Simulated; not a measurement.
**CH₃FOSSi: single points with varied inputs**

Aim: run CH₃FOSSi under a spread of inputs, and see what each costs and gives.

Method: the settings change from run to run; program: unnamed code, Gaussian basis.

## 1. The geometry

An earlier PBE0-D4 in a triple-zeta def2 set relaxation fixed the geometry.

SMILES `O[Si]1(F)CS1`, 8 atoms, charge 0, spin multiplicity 1.

Atoms are counted from 1 here; the program's logs count them from 0.

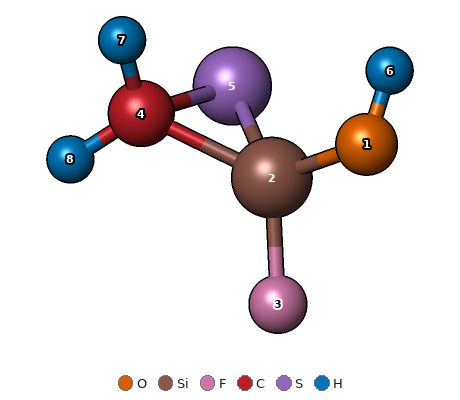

The structure; oxygen orange, silicon brown, fluorine pink, carbon red, sulfur purple, hydrogen blue; atoms are numbered from 1 in the order of the file.

## 2. PBE0-DH/def2-SVP

This run has finite nuclei, the search for lower states set to light.

in.yaml reads:

```yaml
crystal:
  periodic: [false, false, false]
  atoms:
    - {symbol: O, position_ang: [0.128073, 1.192367, 1.506034]}
    - {symbol: Si, position_ang: [0.585194, 0.279025, 0.248119]}
    - {symbol: F, position_ang: [2.089086, -0.096329, 0.546981]}
    - {symbol: C, position_ang: [-0.452437, -0.931164, -0.612827]}
    - {symbol: S, position_ang: [-0.066257, 0.622021, -1.671910]}
    - {symbol: H, position_ang: [-0.656691, 1.730387, 1.385000]}
    - {symbol: H, position_ang: [-1.514618, -1.026576, -0.408118]}
    - {symbol: H, position_ang: [-0.020149, -1.826933, -1.049080]}
basis:
  gaussian: {orbitals: def2-SVP, nuclear_model: gaussian}
hamiltonian: {xc: {name: PBE0-DH}}
scf: {lower_state_search: light}
output: {forces: true}
```

On the command line:

```console
$ dft run in.yaml --threads 2 --pin off --events-out ev --progress --plain --max-ram 4352MiB
```

The log of the run (excerpt; [...] marks lines left out):

```text
Functional definition: PBE0-DH
  name "PBE0-DH"
  cite "Brémond & Adamo, J. Chem. Phys. 135, 024106 (2011) doi:10.1063/1.3604569"
  cite "Perdew, Burke & Ernzerhof, Phys. Rev. Lett. 77, 3865 (1996) doi:10.1103/PhysRevLett.77.3865"
[...]
883 factors; integrals over basis functions are off by at most 1.2e-3 eV
[...]
mean field -24537.04962320 eV, -901.7199418430 hartree, gradient 8.2e-6 eV, S^2 0.000000; 0 other end points of the search recorded, 0 dependent functions left out
13 core orbitals not correlated: weight in the atoms' cores, before any rotation towards them, 1.000 or more for the frozen orbitals, at most 0.000 for the correlated occupied ones
reference -24537.04963779 eV, -901.7199423791 hartree; 15, 15 occupied and 65, 65 virtual orbitals, 883 factors
second order -24.23721325 eV of doubles, -0.00000000 eV of singles
[...]
Total energy: -24540.07928944 eV, -901.8312800239 hartree
Atom 0 at     0.128073     1.192367     1.506034 Å, force    -0.216178     0.310015     0.272981 eV/Å
Atom 1 at     0.585194     0.279025     0.248119 Å, force    -0.637524    -0.048718    -0.309986 eV/Å
Atom 2 at     2.089086    -0.096329     0.546981 Å, force     0.842087    -0.206379     0.128458 eV/Å
Atom 3 at    -0.452437    -0.931164    -0.612827 Å, force     0.119388     0.229238    -0.028135 eV/Å
Atom 4 at    -0.066257     0.622021    -1.671910 Å, force    -0.019414     0.010979    -0.077420 eV/Å
Atom 5 at    -0.656691     1.730387     1.385000 Å, force     0.068333    -0.032654     0.047164 eV/Å
Atom 6 at    -1.514618    -1.026576    -0.408118 Å, force    -0.237494    -0.048228     0.044515 eV/Å
Atom 7 at    -0.020149    -1.826933    -1.049080 Å, force     0.080803    -0.214252    -0.077575 eV/Å
Dipole moment:    -0.449246     0.003110     0.148850 e Å
```

It took 4.9 s on 2 threads of Arm Neoverse V2, shared host.

Largest force 0.876 eV/Å, dipole 2.27 D.

## 3. r2SCAN50/def2-SVP

Options: charge -1, multiplicity 2, density fitting with cc-pVTZ-jkfit, high accuracy.

in.yaml: that of step 2 with these lines changed.

```diff
@@ -12,5 +12,7 @@
 basis:
-  gaussian: {orbitals: def2-SVP, nuclear_model: gaussian}
-hamiltonian: {xc: {name: PBE0-DH}}
-scf: {lower_state_search: light}
+  gaussian: {orbitals: def2-SVP, fitting: {mean_field: cc-pVTZ-jkfit}}
+total_charge: -1
+magnetization: {spin_polarized: true, initial_magnetization: 1}
+hamiltonian: {xc: {name: r2SCAN50}}
+accuracy: high
 output: {forces: true}
```

The command is unchanged.

The log of the run (excerpt; [...] marks lines left out):

```text
Functional definition: r2SCAN50
  name "r2SCAN50"
  cite "Bursch, Neugebauer, Ehlert & Grimme, J. Chem. Phys. 156, 134105 (2022) doi:10.1063/5.0086040"
  cite "Furness, Kaplan, Ning, Perdew & Sun, J. Phys. Chem. Lett. 11, 8208 (2020) doi:10.1021/acs.jpclett.0c02405"
  cite "Furness, Kaplan, Ning, Perdew & Sun, J. Phys. Chem. Lett. 11, 9248 (2020) doi:10.1021/acs.jpclett.0c03077"
  parent r2scan
[...]
569 factors; integrals over basis functions are off by at most 1.4e-1 eV
[...]
mean field -24547.00762984 eV, -902.0858918372 hartree, gradient 1.0e-7 eV, S^2 0.757425; 4 other end points of the search recorded, 0 dependent functions left out
[...]
reference -24547.00763093 eV, -902.0858918772 hartree; 29, 28 occupied and 64, 65 virtual orbitals, 569 factors
Total energy: -24547.00763093 eV, -902.0858918772 hartree
Atom 0 at     0.128073     1.192367     1.506034 Å, force    -0.051087     0.669525     1.647523 eV/Å
Atom 1 at     0.585194     0.279025     0.248119 Å, force    -1.521639    -0.392128    -0.385356 eV/Å
Atom 2 at     2.089086    -0.096329     0.546981 Å, force     1.996188    -0.638612     0.437687 eV/Å
Atom 3 at    -0.452437    -0.931164    -0.612827 Å, force     0.123910    -1.083000     1.297512 eV/Å
Atom 4 at    -0.066257     0.622021    -1.671910 Å, force    -0.109579     1.778056    -2.799934 eV/Å
Atom 5 at    -0.656691     1.730387     1.385000 Å, force    -0.224484     0.025686    -0.182366 eV/Å
Atom 6 at    -1.514618    -1.026576    -0.408118 Å, force    -0.280658    -0.020469     0.094185 eV/Å
Atom 7 at    -0.020149    -1.826933    -1.049080 Å, force     0.067349    -0.339057    -0.109251 eV/Å
Dipole moment:    -0.048291     0.043049     0.223995 e Å
```

It took 23 s on 2 threads of Arm Neoverse V2, shared host; peak memory 0.44 GiB.

Largest force 3.319 eV/Å, ⟨S²⟩ 0.757.

## 4. revPBE0/x2c-TZVPPall

Set apart from the defaults: multiplicity 3, atoms shaken by 0.08 Å, high accuracy, the search for lower states set to off.

in.yaml reads:

```yaml
crystal:
  periodic: [false, false, false]
  atoms:
    - {symbol: O, position_ang: [0.059361, 1.264934, 1.578512]}
    - {symbol: Si, position_ang: [0.686135, 0.239208, 0.286136]}
    - {symbol: F, position_ang: [2.192271, -0.113552, 0.674881]}
    - {symbol: C, position_ang: [-0.314680, -0.970094, -0.533482]}
    - {symbol: S, position_ang: [0.039897, 0.757505, -1.610667]}
    - {symbol: H, position_ang: [-0.708581, 1.772698, 1.695923]}
    - {symbol: H, position_ang: [-1.448367, -0.989079, -0.434461]}
    - {symbol: H, position_ang: [0.030401, -1.905917, -1.029556]}
basis:
  gaussian: {orbitals: x2c-TZVPPall}
magnetization: {spin_polarized: true, initial_magnetization: 2}
hamiltonian: {xc: {name: revPBE0}}
accuracy: high
scf: {lower_state_search: off}
output: {forces: true}
```

Same command.

The log of the run (excerpt; [...] marks lines left out):

```text
Functional definition: revPBE0
  name "revPBE0"
  cite "Zhang & Yang, Phys. Rev. Lett. 80, 890 (1998) doi:10.1103/PhysRevLett.80.890"
  cite "Adamo & Barone, J. Chem. Phys. 110, 6158 (1999) doi:10.1063/1.478522"
  cite "Perdew, Burke & Ernzerhof, Phys. Rev. Lett. 77, 3865 (1996) doi:10.1103/PhysRevLett.77.3865"
[...]
3689 factors; integrals over basis functions are off by at most 4.1e-8 eV
[...]
mean field -24608.92546673 eV, -904.3613303736 hartree, gradient 5.5e-8 eV, S^2 2.009003; 0 other end points of the search recorded, 0 dependent functions left out
[...]
reference -24608.92547009 eV, -904.3613304971 hartree; 29, 27 occupied and 190, 192 virtual orbitals, 3689 factors
Total energy: -24608.92547009 eV, -904.3613304971 hartree
Relativity: scalar
Atom 0 at     0.059361     1.264934     1.578512 Å, force     3.209748    -2.728332    -1.975373 eV/Å
Atom 1 at     0.686135     0.239208     0.286136 Å, force    -1.456107     0.901066     3.756837 eV/Å
Atom 2 at     2.192271    -0.113552     0.674881 Å, force    -0.478235     0.445027    -0.298970 eV/Å
Atom 3 at    -0.314680    -0.970094    -0.533482 Å, force    -1.842661    -3.679451     1.756476 eV/Å
Atom 4 at     0.039897     0.757505    -1.610667 Å, force     0.623846     3.771145    -3.325214 eV/Å
Atom 5 at    -0.708581     1.772698     1.695923 Å, force    -1.414251     0.637395    -0.411087 eV/Å
Atom 6 at    -1.448367    -0.989079    -0.434461 Å, force     1.418472     0.051608     0.049164 eV/Å
Atom 7 at     0.030401    -1.905917    -1.029556 Å, force    -0.060813     0.601543     0.448167 eV/Å
Dipole moment:    -0.347003     0.061404    -0.121768 e Å
Checks for a lower state left out: stability, starts, cluster_reference, orbital_swaps, neighbouring_geometries, increment
```

Wall time 38 s (2 threads of Arm Neoverse V2, shared host); peak memory 1.3 GiB.

Largest force 5.066 eV/Å, dipole 1.79 D, ⟨S²⟩ 2.009.

## 5. r2SCANh/def2-TZVPP

This run has coordinates scaled by 0.92.

in.yaml reads:

```yaml
crystal:
  periodic: [false, false, false]
  atoms:
    - {symbol: O, position_ang: [0.117827, 1.096978, 1.385551]}
    - {symbol: Si, position_ang: [0.538378, 0.256703, 0.228269]}
    - {symbol: F, position_ang: [1.921959, -0.088622, 0.503222]}
    - {symbol: C, position_ang: [-0.416242, -0.856670, -0.563801]}
    - {symbol: S, position_ang: [-0.060956, 0.572260, -1.538157]}
    - {symbol: H, position_ang: [-0.604156, 1.591956, 1.274200]}
    - {symbol: H, position_ang: [-1.393448, -0.944450, -0.375469]}
    - {symbol: H, position_ang: [-0.018537, -1.680778, -0.965153]}
basis:
  gaussian: {orbitals: def2-TZVPP}
hamiltonian: {xc: {name: r2SCANh}}
output: {forces: true}
```

The command is unchanged.

The log of the run (excerpt; [...] marks lines left out):

```text
Functional definition: r2SCANh
  name "r2SCANh"
  cite "Bursch, Neugebauer, Ehlert & Grimme, J. Chem. Phys. 156, 134105 (2022) doi:10.1063/5.0086040"
  cite "Furness, Kaplan, Ning, Perdew & Sun, J. Phys. Chem. Lett. 11, 8208 (2020) doi:10.1021/acs.jpclett.0c02405"
  cite "Furness, Kaplan, Ning, Perdew & Sun, J. Phys. Chem. Lett. 11, 9248 (2020) doi:10.1021/acs.jpclett.0c03077"
  parent r2scan
[...]
1236 factors; their error is unknown
[...]
mean field -24562.75875999 eV, -902.6647351938 hartree, gradient 2.9e-5 eV, S^2 0.000000; 0 other end points of the search recorded, 0 dependent functions left out
[...]
reference -24562.75876932 eV, -902.6647355366 hartree; 28, 28 occupied and 191, 191 virtual orbitals, 1236 factors
Total energy: -24562.75876932 eV, -902.6647355366 hartree
Atom 0 at     0.117827     1.096978     1.385551 Å, force     1.746684     1.020563     5.427978 eV/Å
Atom 1 at     0.538378     0.256703     0.228269 Å, force    -0.202450     0.006051    -0.061305 eV/Å
Atom 2 at     1.921959    -0.088622     0.503222 Å, force     6.750019    -1.804398     1.235679 eV/Å
Atom 3 at    -0.416242    -0.856670    -0.563801 Å, force    -0.879365    -1.415561    -0.066753 eV/Å
Atom 4 at    -0.060956     0.572260    -1.538157 Å, force    -0.930071     2.934821    -5.714391 eV/Å
Atom 5 at    -0.604156     1.591956     1.274200 Å, force    -4.165822     3.060324    -0.152392 eV/Å
Atom 6 at    -1.393448    -0.944450    -0.375469 Å, force    -3.692459    -0.543036     0.736267 eV/Å
Atom 7 at    -0.018537    -1.680778    -0.965153 Å, force     1.373464    -3.258765    -1.405083 eV/Å
Dipole moment:    -0.357503    -0.010532     0.161313 e Å
```

Run time: 9 s. Hardware: 2 threads of Arm Neoverse V2, shared host; peak memory 0.6 GiB.

Largest force 7.095 eV/Å, dipole 1.88 D.

## 6. wB97/def2-TZVPP

Options: charge +1, multiplicity 2, atoms shaken by 0.03 Å, finite nuclei.

in.yaml reads:

```yaml
crystal:
  periodic: [false, false, false]
  atoms:
    - {symbol: O, position_ang: [0.128889, 1.131393, 1.468899]}
    - {symbol: Si, position_ang: [0.627093, 0.262177, 0.235229]}
    - {symbol: F, position_ang: [2.040356, -0.114817, 0.534249]}
    - {symbol: C, position_ang: [-0.442363, -0.959724, -0.658823]}
    - {symbol: S, position_ang: [-0.045590, 0.655285, -1.630538]}
    - {symbol: H, position_ang: [-0.669133, 1.691883, 1.417365]}
    - {symbol: H, position_ang: [-1.476750, -0.969938, -0.363454]}
    - {symbol: H, position_ang: [-0.028945, -1.793998, -1.058515]}
basis:
  gaussian: {orbitals: def2-TZVPP, nuclear_model: gaussian}
total_charge: 1
magnetization: {spin_polarized: true, initial_magnetization: 1}
hamiltonian: {xc: {name: wB97}}
output: {forces: true}
```

The command is unchanged.

The log of the run (excerpt; [...] marks lines left out):

```text
Functional definition: wB97
  name "wB97"
  cite "Chai & Head-Gordon, J. Chem. Phys. 128, 084106 (2008) doi:10.1063/1.2834918"
  cite "Becke, J. Chem. Phys. 107, 8554 (1997) doi:10.1063/1.475007"
[...]
  # The coefficients of nought are those of the uniform gas.
[...]
      + integral(e_c_pw_opposite_spin*poly(b97_u_opposite, 1, cos1, cos2, cos3, cos4))
1236 factors; their error is unknown
362 factors; integrals over basis functions are off by at most 2.2e-5 eV
[...]
mean field -24557.95974085 eV, -902.4883744933 hartree, gradient 1.7e-5 eV, S^2 0.755941; 2 other end points of the search recorded, 0 dependent functions left out
[...]
reference -24557.95973190 eV, -902.4883741642 hartree; 28, 27 occupied and 191, 192 virtual orbitals, 1236 factors
Total energy: -24557.95973190 eV, -902.4883741642 hartree
Atom 0 at     0.128889     1.131393     1.468899 Å, force    -1.240816     0.951505    -0.424310 eV/Å
Atom 1 at     0.627093     0.262177     0.235229 Å, force    -2.367777    -1.067001     2.805559 eV/Å
Atom 2 at     2.040356    -0.114817     0.534249 Å, force     3.360138    -0.803621    -0.002827 eV/Å
Atom 3 at    -0.442363    -0.959724    -0.658823 Å, force     0.278721     4.392335     1.971804 eV/Å
Atom 4 at    -0.045590     0.655285    -1.630538 Å, force    -1.150550    -0.357878    -2.691282 eV/Å
Atom 5 at    -0.669133     1.691883     1.417365 Å, force     0.671862    -0.384248     0.380306 eV/Å
Atom 6 at    -1.476750    -0.969938    -0.363454 Å, force    -0.608243    -0.121445    -0.282428 eV/Å
Atom 7 at    -0.028945    -1.793998    -1.058515 Å, force     1.056666    -2.609648    -1.756822 eV/Å
Dipole moment:    -0.722797     0.025340    -0.556443 e Å
```

Wall time 47 s (2 threads of Arm Neoverse V2, shared host); peak memory 0.88 GiB.

Largest force 4.823 eV/Å, ⟨S²⟩ 0.756.

(Continued in part 2 of 2.)
